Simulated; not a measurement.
# Run report: Al12H35Br (charge −1), field-gradient calculation (part 1 of 2)

The run: field-gradient calculation of Al12H35Br (defect cell, 48 atoms in the cell, total charge −1). Method and program: DFT, PBE, plane waves, PAW, no spin polarisation.

The structure derives from a Materials Project entry.

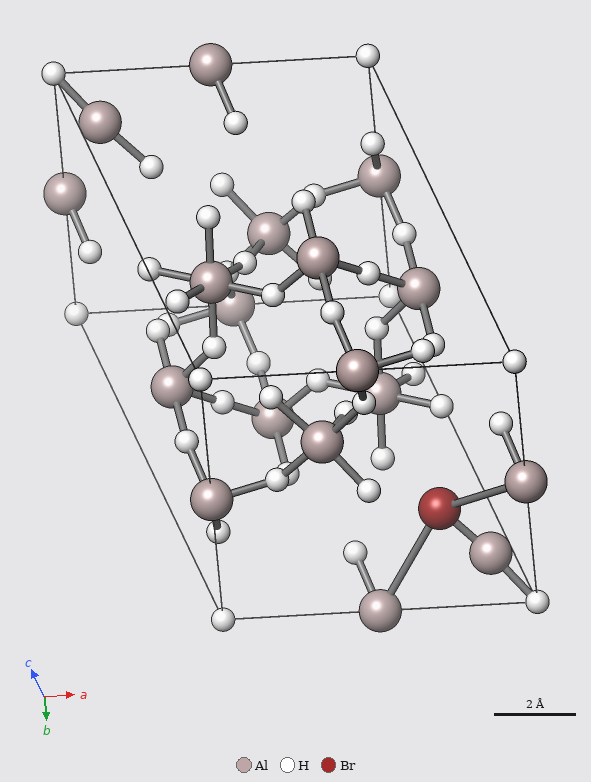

*The input geometry (ball-and-stick view of the reduced cell, seen at an oblique angle).*

Input
```yaml
crystal:
  lattice:
    - [0.0, 7.34038332, 5.74767381]
    - [5.37911882, 0.0, 5.74767381]
    - [5.37911882, 7.34038332, 0.0]
  atoms:
    - { symbol: Al, position: [0.101058295, 0.898941705, 0.813280605] }
    - { symbol: Al, position: [0.601058295, 0.398941705, 0.313280605] }
    - { symbol: Al, position: [0.898941705, 0.101058295, 0.186719395] }
    - { symbol: Al, position: [0.398941705, 0.601058295, 0.686719395] }
    - { symbol: Al, position: [0.436719395, 0.063280605, 0.148941705] }
    - { symbol: Al, position: [0.936719395, 0.563280605, 0.648941705] }
    - { symbol: Al, position: [0.0, 0.5, 0.0] }
    - { symbol: Al, position: [0.5, 0.0, 0.5] }
    - { symbol: Al, position: [0.063280605, 0.436719395, 0.351058295] }
    - { symbol: Al, position: [0.563280605, 0.936719395, 0.851058295] }
    - { symbol: Al, position: [0.25, 0.75, 0.25] }
    - { symbol: Al, position: [0.75, 0.25, 0.75] }
    - { symbol: H, position: [0.04258128, 0.25577029, 0.04145232] }
    - { symbol: H, position: [0.54258128, 0.75577029, 0.54145232] }
    - { symbol: Br, position: [0.769859295, 0.230140705, 0.368052945] }
    - { symbol: H, position: [0.269859295, 0.730140705, 0.868052945] }
    - { symbol: H, position: [0.487619515, 0.012380485, 0.313280025] }
    - { symbol: H, position: [0.987619515, 0.512380485, 0.813280025] }
    - { symbol: H, position: [0.25577029, 0.04258128, 0.66019611] }
    - { symbol: H, position: [0.75577029, 0.54258128, 0.16019611] }
    - { symbol: H, position: [0.063280025, 0.936719975, 0.237619515] }
    - { symbol: H, position: [0.563280025, 0.436719975, 0.737619515] }
    - { symbol: H, position: [0.381947055, 0.118052945, 0.980140705] }
    - { symbol: H, position: [0.881947055, 0.618052945, 0.480140705] }
    - { symbol: H, position: [0.29145232, 0.91019611, 0.29258128] }
    - { symbol: H, position: [0.79145232, 0.41019611, 0.79258128] }
    - { symbol: H, position: [0.118052945, 0.381947055, 0.519859295] }
    - { symbol: H, position: [0.618052945, 0.881947055, 0.019859295] }
    - { symbol: H, position: [0.012380485, 0.487619515, 0.186719975] }
    - { symbol: H, position: [0.512380485, 0.987619515, 0.686719975] }
    - { symbol: H, position: [0.0, 0.0, 0.0] }
    - { symbol: H, position: [0.5, 0.5, 0.5] }
    - { symbol: H, position: [0.230140705, 0.769859295, 0.631947055] }
    - { symbol: H, position: [0.730140705, 0.269859295, 0.131947055] }
    - { symbol: H, position: [0.936719975, 0.063280025, 0.762380485] }
    - { symbol: H, position: [0.436719975, 0.563280025, 0.262380485] }
    - { symbol: H, position: [0.91019611, 0.29145232, 0.50577029] }
    - { symbol: H, position: [0.41019611, 0.79145232, 0.00577029] }
    - { symbol: H, position: [0.58980389, 0.20854768, 0.99422971] }
    - { symbol: H, position: [0.08980389, 0.70854768, 0.49422971] }
    - { symbol: H, position: [0.45741872, 0.24422971, 0.45854768] }
    - { symbol: H, position: [0.95741872, 0.74422971, 0.95854768] }
    - { symbol: H, position: [0.20854768, 0.58980389, 0.20741872] }
    - { symbol: H, position: [0.70854768, 0.08980389, 0.70741872] }
    - { symbol: H, position: [0.24422971, 0.45741872, 0.83980389] }
    - { symbol: H, position: [0.74422971, 0.95741872, 0.33980389] }
    - { symbol: H, position: [0.25, 0.25, 0.25] }
    - { symbol: H, position: [0.75, 0.75, 0.75] }
kpoints:
  mp_grid: { grid: [3, 3, 3] }
scf:
  occupations: { method: fermi_dirac, width: 0.01 }
  convergence: { dr2_threshold: 1.0e-05 }
hamiltonian:
  xc: pbe
  pseudopotentials: { kind: paw }
output:
  forces: true
  stress: true
  populations: true
  efg:
    quadrupole_moments_barn: { Al: 0.1466, H: 0.00285783, Br: 0.2579 }
    contact_densities: true
total_charge: -1
```

Machine: 1 thread of Arm Neoverse N1, 24 GiB of memory available, shared host.

Launch command:
```bash
dft run input.yaml --threads 1 --pin off --max-ram 2560MiB --backend cpu --events-out ev --progress --plain --runs-dir out
```

What the program printed
```
Warning: scf.convergence.dr2_threshold = 1e-5 eV is looser than this run's default, which is 1e-7 eV or tighter. The error in the forces grows as the threshold's square root, so leave the key out unless less accurate forces are enough
Warning: output.stress: scf.convergence.dr2_threshold = 1e-5 eV is looser than the 4.8e-9 eV advised for a printed stress (1e-10 eV for each atom of the cell: 48). What an SCF threshold leaves in a stress goes as its square root, and in the free energy as the threshold itself, and one threshold admits the most on a small cell: of the crystals measured, under no hybrid functional and no lock of the moments, on runs that ended without the residual-converged pass, on stresses that held no estimate of that error, the worst erred by over 100 MPa in a component at 1e-7 eV an atom and by under 5 at 1e-10. Set scf.convergence.dr2_threshold to 4.8e-9 eV or tighter. The threshold is an SCF's pass mark: one that does not reach it within its budget of iterations ends unconverged, or closes short of it on a stop that the run arms, and scf.convergence.dr2_threshold's page says what that costs each kind of run
Engine: dft, aarch64-unknown-linux-gnu
Pseudopotentials: kind: paw
Pseudopotential: Al, paw, valence charge 3, recommended cutoff 420 eV (normal), Al.paw
Pseudopotential: H, paw, valence charge 1, recommended cutoff 420 eV (normal), H.paw
Pseudopotential: Br, paw, valence charge 7, recommended cutoff 420 eV (normal), Br.paw
Functional definition: PBE
  parameter kappa = 0.804
  parameter beta = 0.06672455060314922
  exchange = pbe_x(kappa = kappa, mu = beta*pi^2/3)
  correlation = pbe_c(beta = beta)
Crystal: 48 atoms, lattice volume = 453.891 Å³
Basis set: ecut = 420 eV, 8867 PW (Γ), exchange–correlation on 128×108×128 points (8 copies of the dense FFT grid, shifted against one another)
Bands: 88, of which v1, the nominal top of the filled ones, is band 40 counted from 1 (39 counted from 0)
Symmetry: 2 space group operations
Space group: Cm (ITA 8), of the structure as read, at distance tolerance 7.7e-5 Å
k-points: 10 of 27 (time reversal used)
Non-local potential: Al, projectors of the file, l = 0: 2, l = 1: 2, l = 2: 1
Non-local potential: H, projectors of the file, l = 0: 2, l = 1: 1
Non-local potential: Br, projectors of the file, l = 0: 2, l = 1: 2, l = 2: 2
PAW form: soft (Blöchl's): semilocal exchange-correlation on the pseudo side does not see the compensation charge
PAW one-centre angular grid: Al, 110 points (default); XC on 64 Gauss nodes
PAW one-centre angular grid: H, 110 points (default); XC on 64 Gauss nodes
PAW one-centre angular grid: Br, 110 points (default); XC on 64 Gauss nodes
Initial density: superposition of atomic densities (neutral atoms scaled as one to the charged cell's electrons: chi_scale 0, normalization atom), corrected by the library's trained network
Initial wavefunctions: pseudopotential atomic-orbital guess
Functional: x = pbe(κ = 0.804, μ = 0.2195149727645171), c = pbe(β = 0.06672455060314922)
SCF iter   1: F=—  HF=-9773.211086 eV  |F-HF|=—  |Δ(HF+E_count)|=         —  Δρ=5.65e-3  dr2=2.32e-1  ethr=1.77e-3  ⟨swp⟩=8.4  Hψ=5178  notcnv=0  defer=258
preconditioner: auto → Resta (q_TF=auto, 2.039 Å⁻¹)  ε∞=2.8  [insulator: Δε(μ)=0.050 eV  Ē_g=11.249 eV  σ=0.010 eV  W_gap=0.82  n_scr=64 (ndim 8)  ℏωp=15.3 eV  f_vac=0.008  D(μ)=5.26/eV (n_scr^D=18)  ε∞_Penn≈2.8]
SCF iter   2: F=—  HF=-9773.146766 eV  |F-HF|=—  |Δ(HF+E_count)|=   6.43e-2  Δρ=2.61e-3  dr2=4.18e-2  ethr=2.94e-4  ⟨swp⟩=2.0  Hψ=1278  notcnv=0  defer=406
SCF iter   3: F=—  HF=-9773.137686 eV  |F-HF|=—  |Δ(HF+E_count)|=   9.08e-3  Δρ=5.43e-4  dr2=1.18e-3  ethr=5.29e-5  ⟨swp⟩=2.0  Hψ=948  notcnv=0  defer=406
SCF iter   4: F=—  HF=-9773.137926 eV  |F-HF|=—  |Δ(HF+E_count)|=   2.40e-4  Δρ=1.22e-4  dr2=1.04e-4  ethr=1.49e-6  ⟨swp⟩=2.1  Hψ=995  notcnv=0  defer=406
iter 5 did not close the SCF: its close was put off for the readings that it lacked (scf_convergence_deferred on its scf_iter line)
SCF iter   5: F=-9773.137962 eV  HF=-9773.137956 eV  |F-HF|=6.08e-6  |Δ(HF+E_count)|=   2.98e-5  Δρ=2.93e-5  dr2=6.22e-6  ethr=1.32e-7  ⟨swp⟩=2.0  Hψ=883  notcnv=0  defer=406
SCF iter   6: F=-9773.137963 eV  HF=-9773.137963 eV  |F-HF|=6.81e-7  |Δ(HF+E_count)|=   7.12e-6  Δρ=9.19e-6  dr2=7.55e-7  ethr=7.88e-9  ⟨swp⟩=16.1  Hψ=7252  notcnv=0
SCF 1 converged in 6 iterations: F = -9773.137963 eV  dr2 = 7.55e-7
  greatest PAW one-centre occupation: 0.937 electrons in one spin orbital (limit 2), on the Br atom at site 14 (counted from 0), in its partial waves of l = 0
```

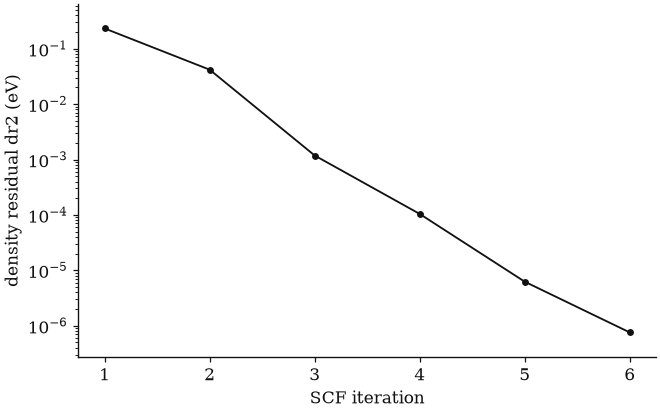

*Convergence of the self-consistent field: density residual dr2 against the SCF iteration.*

The residual falls at every step.

```
SCF converged after 6 iterations
Free energy (F): -9773.137963 eV
Harris-Foulkes:  -9773.137963 eV  (|F-HF|=6.81e-7)
Internal energy: -9773.136053 eV  (E = F + TS)
E sigma→0 (E₀):  -9773.137008 eV
Entropy (-TS):   -0.001910 eV (-0.040 meV/atom)
Fermi energy:    4.884545 eV
--- Per-component energies (eV) ---
  E_band       = -214.293881
  E_kinetic    = 966.389580
  E_local      = -1202.773616  (includes V_loc(G=0)·N_el)
  E_nonlocal   = 257.783143
  E_hartree    = 371.322310
  E_xc         = -1086.063319
  E_vxc        = -895.289361  (∫ρ·V_xc dr)
  E_paw        = -7878.456182  (= ΣΔE_a)
  E_vpaw       = -83.004851  (= ΣTr[D̂ρ^β])
  E_aug_tail   = -0.046311  (compensation charges beyond the density's cutoff)
  E_ewald      = -1201.291658
  E_smearing   = -0.001910  (= −TS)
  E_closure    = -0.000000  (closes the sum)
  E_deformation_potential = -9.581391  (in the stress; not in F)
  Σ components = -9773.137963   (vs F -9773.137963, Δ=0.00e0)
--- Forces (eV/Å), atoms counted from 1 ---
  atom   1  Al    -0.04574119    -0.10663237     0.00000000
  atom   2  Al     6.84745323   -19.42870122    -0.00000000
  atom   3  Al   -23.24064036    -5.63085039     0.00000000
  atom   4  Al     0.05482947    -0.07382295    -0.00000000
  atom   5  Al    -0.02109593     0.10382329     0.01348629
  atom   6  Al    -0.02109593     0.10382329    -0.01348629
  atom   7  Al    -0.17299420    -0.27677035     0.30699070
  atom   8  Al    -0.17299420    -0.27677035    -0.30699070
  atom   9  Al     0.10818282     0.13817088     0.10677233
  atom  10  Al     0.10818282     0.13817088    -0.10677233
  atom  11  Al     0.01783546     0.00162862    -0.00000000
  atom  12  Al     0.16255550     0.26367019    -0.00000000
  atom  13  H     -0.53287320    -0.18725484     0.44320058
  atom  14  H     -0.12705668     0.04919738    -0.02398943
  atom  15  Br    17.34552665    27.62639855    -0.00000000
  atom  16  H      0.06786242     0.18229387    -0.00000000
  atom  17  H     -0.01194806     0.02663347    -0.06880978
  atom  18  H     -0.01194806     0.02663347     0.06880978
  atom  19  H      0.10915564    -0.02953272    -0.04782424
  atom  20  H      0.14064617    -0.46287439     0.34196296
  atom  21  H     -0.27380024     0.14525772     0.00000000
  atom  22  H      0.03683142     0.05069847    -0.00000000
  atom  23  H      0.09500216    -0.12498662     0.00784001
  atom  24  H      0.09500216    -0.12498662    -0.00784001
  atom  25  H      0.09436211     0.03894022    -0.11283253
  atom  26  H      0.05732593     0.01832696    -0.12069416
  atom  27  H     -0.09440134     0.08736367     0.00249017
  atom  28  H     -0.09440134     0.08736367    -0.00249017
  atom  29  H     -0.04716429    -0.15265374    -0.05767678
  atom  30  H     -0.04716429    -0.15265374     0.05767678
  atom  31  H      0.06933847     0.03539905    -0.00000000
  atom  32  H      0.52790533    -0.30010815    -0.00000000
  atom  33  H     -0.07988614    -0.13657981     0.00000000
  atom  34  H     -0.51949095    -1.04679113     0.00000000
  atom  35  H     -0.05950860    -0.07901460     0.00000000
  atom  36  H      0.00050778    -0.11241278     0.00000000
  atom  37  H      0.05649665     0.17173996    -0.01195837
  atom  38  H     -0.08577407    -0.07165077    -0.03205362
  atom  39  H      0.05732593     0.01832696     0.12069416
  atom  40  H      0.09436211     0.03894022     0.11283253
  atom  41  H      0.14064617    -0.46287439    -0.34196296
  atom  42  H      0.10915564    -0.02953272     0.04782424
  atom  43  H     -0.08577407    -0.07165077     0.03205362
  atom  44  H      0.05649665     0.17173996     0.01195837
  atom  45  H     -0.12705668     0.04919738     0.02398943
  atom  46  H     -0.53287320    -0.18725484    -0.44320058
  atom  47  H     -0.02349787    -0.02345143    -0.02049984
  atom  48  H     -0.02349787    -0.02345143     0.02049984
  max |Σ_I F_I| component: 4.75e-4 eV/Å
--- Stress (GPa, compression-positive) ---
       19.752253      -0.101963      -0.000000
       -0.101965      16.240288      -0.000000
       -0.000000      -0.000000       4.372954
  P = ⅓ Tr σ = 13.4552 GPa (134.552 kbar)
```

Time and hardware: the run behind this (48 atoms in its input) took 2.4 min on one thread of Arm Neoverse N1. The machine was shared, and the program was a development build.
